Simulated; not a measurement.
**ZnS (F-43m):Br_S, thermodynamic levels from a 54-atom cell**

Aim: at which Fermi levels does Br_S in ZnS (F-43m) change its charge? The model is a cell of 54 host atoms with 1 S taken out and 1 Br put in.

Main program and level: unnamed code; place-levels on r2SCAN runs: charge-transition levels and formation energies with image-charge correction and potential alignment at the atomic sites; PAW set soft_1.

**What experiment says.**

“Electronic, vibrational, and thermodynamic properties of ZnS (zincblende and rocksalt structure)” (2009, arxiv:0911.5022) quotes from earlier work for ZnS, zincblende (literature value, sample not described, 19 K): band gap (direct gap E0 at Gamma) 3.85 eV [literature value at 19 K; includes electron-phonon renormalization, which the paper puts …].

### Step 1. Set-up

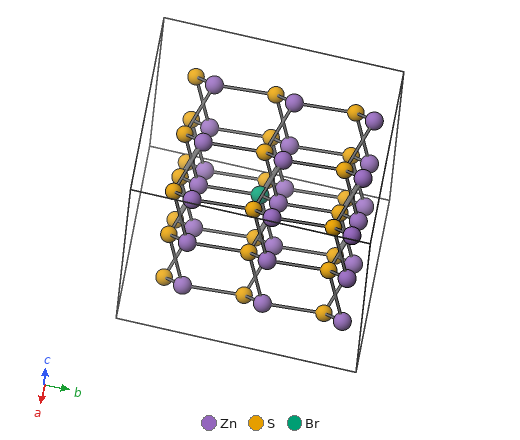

The cell as given, from a free direction (zinc purple, sulfur orange, bromine teal).

The cell holds 54 atoms: 27 Zn, 26 S and 1 Br. Its edges and angles: a = 11.435 Å, b = 11.435 Å, c = 11.435 Å, α = 60.0°, β = 60.0°, γ = 60.0°. It derives from ZnS (space group F-43m). Nearest the centre at fractional (0.250, 0.583, 0.583): Br10 at 0.00 Å, Zn35 at 2.33 Å, Zn17 at 2.33 Å, Zn29 at 2.33 Å, Zn33 at 2.33 Å, S16 at 3.81 Å, S12 at 3.81 Å, S52 at 3.81 Å.

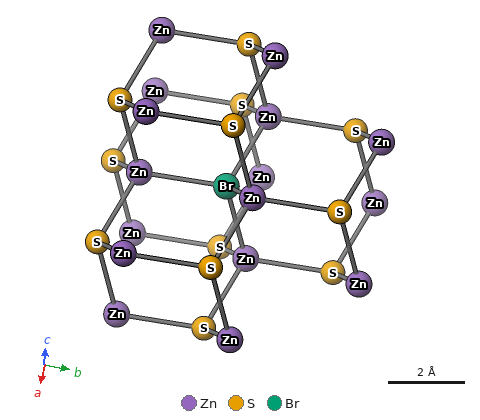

The atoms within 5 Å of the centre.

Screening for the image-charge correction: ε∞ = 6.09, ε0 = 9.21, computed on the host (DFPT, PBEsol, on the r2SCAN cell), and a cell off the functional's own equilibrium shifts the ionic part.

The cell's shortest repeat is 11.4 Å.

### Step 2. What was run first

A transition level is the Fermi level at which two charge states cost the same, so each charge needs its own total energy, at its own relaxed structure.

Each atom starts 0.05 Å or so off its site in a random direction: a symmetric start keeps its symmetry, and would miss off-centre moves and Jahn–Teller distortions. Forces are taken at one point at (¼, ¼, ¼). The cell holds 1 electron more than the neutral one, with a uniform background that keeps it neutral on the whole.

The sampling was tested on the host first: at the k-points planned (1x1x1 shifted 0.25 0.25 0.25) its energy lies 0.049 eV an atom from the dense-mesh value, so the final energies take a denser sampling.

One state's input; the others differ in charge, spin, start and seed, and in occupations where the table says so.

qm1.relax/input.yaml reads:

```yaml
crystal:
  lattice:
    - [0.0, 8.08548368, 8.08548368]
    - [8.08548368, 0.0, 8.08548368]
    - [8.08548368, 8.08548368, 0.0]
  atoms:
    - { symbol: Zn, position: [0.0, 0.0, 0.0] }
    - { symbol: S, position: [0.25, 0.25, 0.25] }
[... 1 atom line left out ...]
    - { symbol: S, position: [0.25, 0.25, 0.58333333] }
    - { symbol: Zn, position: [0.0, 0.0, 0.66666667] }
    - { symbol: S, position: [0.25, 0.25, 0.91666667] }
[... 1 atom line left out ...]
    - { symbol: S, position: [0.25, 0.58333333, 0.25] }
[... 1 atom line left out ...]
    - { symbol: Br, position: [0.25, 0.58333333, 0.58333333] }
[... 1 atom line left out ...]
    - { symbol: S, position: [0.25, 0.58333333, 0.91666667] }
    - { symbol: Zn, position: [0.0, 0.66666667, 0.0] }
    - { symbol: S, position: [0.25, 0.91666667, 0.25] }
[... 1 atom line left out ...]
    - { symbol: S, position: [0.25, 0.91666667, 0.58333333] }
    - { symbol: Zn, position: [0.0, 0.66666667, 0.66666667] }
[... 4 atom lines left out ...]
    - { symbol: S, position: [0.58333333, 0.25, 0.58333333] }
[... 2 atom lines left out ...]
    - { symbol: Zn, position: [0.33333333, 0.33333333, 0.0] }
    - { symbol: S, position: [0.58333333, 0.58333333, 0.25] }
[... 1 atom line left out ...]
    - { symbol: S, position: [0.58333333, 0.58333333, 0.58333333] }
    - { symbol: Zn, position: [0.33333333, 0.33333333, 0.66666667] }
[... 3 atom lines left out ...]
    - { symbol: Zn, position: [0.33333333, 0.66666667, 0.33333333] }
[... 1 atom line left out ...]
    - { symbol: Zn, position: [0.33333333, 0.66666667, 0.66666667] }
[... 10 atom lines left out ...]
    - { symbol: S, position: [0.91666667, 0.58333333, 0.58333333] }
[... 1 atom line left out ...]
    - { symbol: S, position: [0.91666667, 0.58333333, 0.91666667] }
[... 3 atom lines left out ...]
    - { symbol: S, position: [0.91666667, 0.91666667, 0.58333333] }
[... 1 atom line left out ...]
    - { symbol: S, position: [0.91666667, 0.91666667, 0.91666667] }
  host:
    repeats: [3, 3, 3]
    atoms:
      - { symbol: Zn, position: [0.0, 0.0, 0.0] }
      - { symbol: S, position: [0.75, 0.75, 0.75] }
total_charge: -1
basis:
  ecutwfc: 500
  xc_grid: 2
hamiltonian:
  xc: r2scan
  pseudopotentials: { kind: paw, paw: { folder: soft_1 } }
kpoints:
  mp_grid: { grid: [1, 1, 1], shift: [0.25, 0.25, 0.25] }
scf:
  occupations: { method: fixed }
  max_iter: 60
output:
  forces: true
  charged_corrections:
    epsilon: 6.09
    static_epsilon: 9.21
    defect_position: [0.25, 0.583333, 0.583333]
relax:
  f_tol: 0.02
  max_steps: 80
  random_displacement: { amplitude: 0.05, seed: 3106 }
checkpoint:
  write: "../qm1.relax.run"
  compress: false
  write_wavefunctions: true
  write_every: 100000
```

The run is started by

```sh
$ dft run input.yaml --threads 4 --pin off --max-ram 15073MiB --backend cpu --events-out ev --progress --plain --runs-dir out
```

The relaxed structure is kept and the sampling changed to a 2×2×2 shifted mesh.

The run of this state that the levels use, under r2SCAN:

qm1.point/input.yaml reads:

```yaml
crystal:
  checkpoint: "../qm1.relax.run"
  host: checkpoint
total_charge: -1
basis:
  ecutwfc: 500
  xc_grid: 2
hamiltonian:
  xc: r2scan
  pseudopotentials: { kind: paw, paw: { folder: soft_1 } }
kpoints:
  mp_grid: { grid: [2, 2, 2], shift: [0.5, 0.5, 0.5] }
scf:
  occupations: { method: fermi_dirac, width: 0.01 }
  max_iter: 60
output:
  forces: true
  eigenvalues: true
  charged_corrections:
    epsilon: 6.09
    static_epsilon: 9.21
    defect_position: [0.25, 0.583333, 0.583333]
  eigenstates: { localisation: true }
  populations: true
  band_densities: [{ bands: [v1, v1] }, { bands: [c1, c1] }]
  write_density: true
  write_potential: true
  volumetric_format: npy
checkpoint:
  read: "../qm1.relax.run"
  write: "../qm1.point.run"
  compress: false
  write_wavefunctions: false
  write_every: 100000
```

Relaxations under r2SCAN at one point at (¼, ¼, ¼); times on 4 threads of Arm Neoverse V1, shared host:

| charge | moment (μB) | occupations | outcome | steps | largest displacement against the far atoms (Å) | time |
| --- | --- | --- | --- | --- | --- | --- |
| −1 | 0 | fixed | converged | 5 | 0.29 | 2.7 min |
| 0 | 1 | fixed | converged | 5 | 0.29 | 6.2 min |
| +1 | 0 | fixed | converged | 5 | 0.29 | 2.7 min |
| −1 | 2 | fixed | converged | 14 | 1.09 | 16 min |

Single points under r2SCAN at a 2×2×2 shifted mesh; times on 4 threads of Arm Neoverse V1, shared host:

| charge | moment (μB) | occupations | outcome | time |
| --- | --- | --- | --- | --- |
| −1 | 0 | fermi-dirac | converged | 4.5 min |
| 0 | 1 | fermi-dirac | converged | 8.8 min |
| +1 | 0 | fermi-dirac | converged | 3.9 min |
| −1 | 2 | fermi-dirac | converged | 8.4 min |

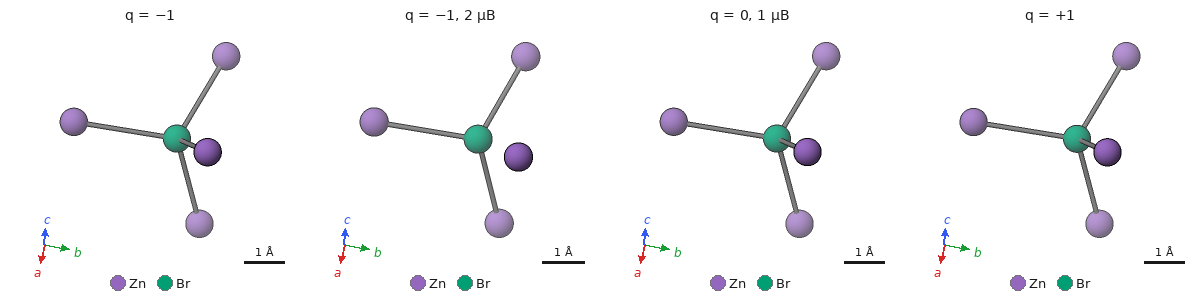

The structures near the centre after relaxation with r2SCAN, by charge. Bonds to atoms that aren't drawn are left out.

Distances (Å) from Br10 to the nearest atoms after relaxation with r2SCAN:

| charge | moment (μB) | 1. | 2. | 3. | 4. | 5. | 6. |
| --- | --- | --- | --- | --- | --- | --- | --- |
| −1 | 0 | Zn 2.60 | Zn 2.62 | Zn 2.62 | Zn 2.62 | S 3.82 | S 3.83 |
| −1 | 2 | Zn 2.56 | Zn 2.56 | Zn 2.56 | Zn 3.32 | S 3.78 | S 3.78 |
| 0 | 1 | Zn 2.60 | Zn 2.62 | Zn 2.62 | Zn 2.63 | S 3.82 | S 3.82 |
| +1 | 0 | Zn 2.60 | Zn 2.62 | Zn 2.63 | Zn 2.63 | S 3.82 | S 3.82 |

### Step 3. Levels against the band edges, r2SCAN

A charged cell interacts with its images and the background, and its potential has another zero than the host's. place-levels removes the first by a point-charge model, screened by the static dielectric constant since the ions have relaxed around the charge, and the second by comparing potentials at atoms far from the defect.

The host is a run of the defect-free crystal in the same cutoffs, grids and k-points, so that basis and sampling errors cancel in part in the differences. The host is run in a cell of 2 atoms on a matching mesh. Its band edges are searched through the zone by a band path, so the gap is smaller than, or equal to, that on the mesh. Chemical potentials are energies per atom of S (S12 rings, Pnnm, not the stable S8 form) and Br (solid Br2 (Cmce)), run with the same functional and cutoff.

levels.point.yaml reads:

```yaml
host:
  run: host.point.run
states: [qm1.point.run, q0_M1.point.run, qp1.point.run, qm1_M2.point.run]
geometry_from:
  qm1.point.run: qm1.relax.run
  q0_M1.point.run: q0_M1.relax.run
  qp1.point.run: qp1.relax.run
  qm1_M2.point.run: qm1_M2.relax.run
  host.point.run: host.relax.run
chemical_potentials:
  S:
    energy: -905.804739
    dataset: "<sha256 of the dataset>"
  Br:
    energy: -2792.869391
    dataset: "<sha256 of the dataset>"
epsilon: 6.09
static_epsilon: 9.21
vertical:
  - { from: qm1.point.run, to: qm1.point_neutral.run }
  - { from: qp1.point.run, to: qp1.point_neutral.run }
  - { from: qm1_M2.point.run, to: qm1_M2.point_neutral.run }
```

The run is started by

```sh
$ dft place-levels levels.point.yaml -- --threads 4 --pin off --max-ram 15073MiB
```

Numbers of over 12 decimals in the logs are rounded to 6 here.

The log of the run:

```text
[... repeated set-up lines and file paths are left out, and long positions are rounded to six places ...]
(+1/0) 2.702 eV above the valence edge (+3.436 eV without the band-filling correction), in the conduction band
(0/-1) 3.292 eV above the valence edge (+3.666 eV without the band-filling correction), in the conduction band
formation energy of charge +1: -0.571 eV with the Fermi level at the valence edge
formation energy of charge 0: +2.132 eV with the Fermi level at the valence edge
formation energy of charge -1: +5.424 eV with the Fermi level at the valence edge
vertical -1 to 0: no energy, since no alignment is typed
  the change from vertical[0].from (qm1.point.run) to vertical[0].to (qm1.point_neutral.run): by its potential at epsilon 6.09 it stands at 0.286 0.620 0.620, with an rms radius of about 5.9 Å (3.4 3.4 3.4 Å across the planes of the cell's vectors); [...]
vertical +1 to 0: no energy, since no alignment is typed
  the change from vertical[1].from (qp1.point.run) to vertical[1].to (qp1.point_neutral.run): by its potential at epsilon 6.09 it stands at 0.280 0.614 0.619, with an rms radius of about 5.6 Å (3.2 3.2 3.2 Å across the planes of the cell's vectors); [...]
vertical -1 to 0: no energy, since no alignment is typed
  the change from vertical[2].from (qm1_M2.point.run) to vertical[2].to (qm1_M2.point_neutral.run): by its potential at epsilon 6.09 it stands at 0.062 0.398 0.393, with an rms radius of about 7.1 Å (4.1 4.1 4.1 Å across the planes of the cell's vectors); [...]
  edges by r2scan, gap 2.696 eV; the host is sampled to repeats of 22.87 Å
  the defect's cells are sampled to repeats of 22.87 Å, like sampling
  charge +1: -116196.4346 eV with its correction of +0.244 eV, at epsilon 9.21, aligned at sites: +0.0222 eV, mean over 19 atomic sites at or beyond 5.72 Å from the defect at [0.2500, 0.5833, 0.5833], with +0.000000 for the charge's moments and without [...]
  charge 0: +0.000 eV for its dipole among its images, +0.000 omitted
  states[1] (q0_M1.point.run): levels filled in part (TS 0.007 eV): its energy is of no whole electron's
  charge -1: -116178.1483 eV with its correction of +0.068 eV, at epsilon 9.21, aligned at sites: +0.1534 eV, mean over 19 atomic sites at or beyond 5.72 Å from the defect at [0.2500, 0.5833, 0.5833], with -0.000023 for the charge's moments and without [...]
  states[3] (qm1_M2.point.run): levels filled in part (TS 0.005 eV): its energy is of no whole electron's
  charge -1: states[0] (qm1.point.run) stands 0.070 eV higher, with a moment of 0.00 μB against 2.00
  states[0] (qm1.point.run): levels filled in part (TS 0.016 eV): its energy is of no whole electron's
  of states[2] (qp1.point.run): it parts from the run at its places by a charge that spreads by about 3.2 Å along one vector (1.6 Å or more is wide), by its potential at epsilon 6.09, taken for that of held ions (one typed too small widens it), where the cell [...]
  of states[1] (q0_M1.point.run): a band-filling correction moves a carrier to the host's band edge, which changes its energy by -0.734 eV; [...]
  of states[3] (qm1_M2.point.run): how wide its charge is, is not read beside other atoms or cores, and a band state would take no correction. [...]
  of states[0] (qm1.point.run): it parts from the run at its places by a charge that spreads by about 3.4 Å along one vector (1.6 Å or more is wide), by its potential at epsilon 6.09, taken for that of held ions (one typed too small widens it), where the cell [...]
  vertical[0].from (qm1.point.run): levels filled in part (TS 0.016 eV): its energy is of no whole electron's
  of vertical[0].from (qm1.point.run): it parts from the run at its places by a charge that spreads by about 3.4 Å along one vector (1.6 Å or more is wide), by its potential at epsilon 6.09, taken for that of held ions (one typed too small widens it), where [...]
  vertical[0].to (qm1.point_neutral.run): levels filled in part (TS 0.007 eV): its energy is of no whole electron's
  of vertical[0].to (qm1.point_neutral.run): its moments are held at its close (magnetization.spin_locking), by a field of 0.352 eV a Bohr magneton, and its energy and levels are of the state that this holds: a run that lets them go can end lower; [...]
  of vertical[1].from (qp1.point.run): it parts from the run at its places by a charge that spreads by about 3.2 Å along one vector (1.6 Å or more is wide), by its potential at epsilon 6.09, taken for that of held ions (one typed too small widens it), where [...]
  vertical[1].to (qp1.point_neutral.run): levels filled in part (TS 0.007 eV): its energy is of no whole electron's
  of vertical[1].to (qp1.point_neutral.run): its moments are held at its close (magnetization.spin_locking), by a field of 0.350 eV a Bohr magneton, and its energy and levels are of the state that this holds: a run that lets them go can end lower; [...]
  vertical[2].from (qm1_M2.point.run): levels filled in part (TS 0.005 eV): its energy is of no whole electron's
  of vertical[2].from (qm1_M2.point.run): its moments are held at its close (magnetization.spin_locking), by a field of 0.406 eV a Bohr magneton, and its energy and levels are of the state that this holds: a run that lets them go can end lower; [...]
  of vertical[2].to (qm1_M2.point_neutral.run): stability_check_not_made
```

Wall time 0.48 s (4 threads of Arm Neoverse V1, shared host).

(Part 1 of 2 ends here.)

[Logs are printed without paths, hosts, clocks, repeated set-up lines and the standing remarks that a program may print on its own settings, such as how far it seeks lower states.]

[Hosts, paths, dates, database ids (printed as entryN), source tags and the programs' standing remarks are cut or masked in the printed files.]

[Where a table of states has a column of steps, it counts the stored structures, which are thinned; the runs took as many ionic steps or more.]

[A defect's name tells the site on which it was built; relaxed atoms can leave that site.]

[For some hosts the program warned that the k-mesh of the response run may be too coarse for force constants and the static dielectric constant; such warnings are not shown here.]
